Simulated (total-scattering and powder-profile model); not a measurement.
# MgMn₂O₄: the same G(r) from short and from long data

MgMn₂O₄ (space group Pnma, No. 62), a = 9.039 Å, b = 3.006 Å and c = 10.481 Å (computed by DFT). G(r) was computed from the structure for X-rays, with the data cut at Q = 8, 12 and 22 Å⁻¹.

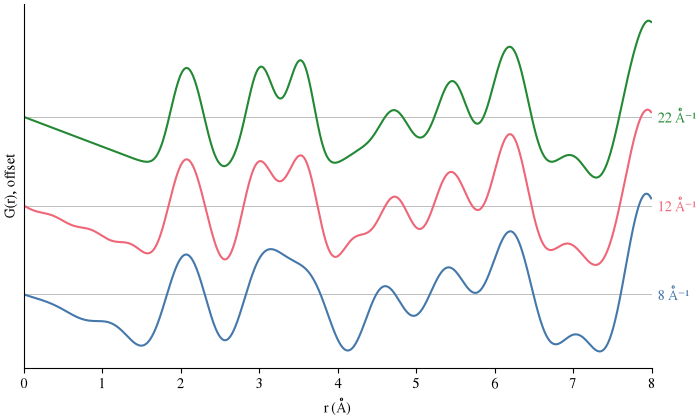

Two distances can be told apart only if they differ by about π/Q_max, which is 0.39 Å at 8 Å⁻¹ and 0.14 Å at 22 Å⁻¹. Thermal motion sets another limit: the pairs at the first distance alone give a peak about 0.34 Å wide, however far the data go. The cut also leaves ripples around every peak, with a period of about 2π/Q_max, 0.79 Å in the lowest curve. They are no distances, though they look like small peaks. Whether MgMn₂O₄ takes this structure at room conditions isn't tested here.
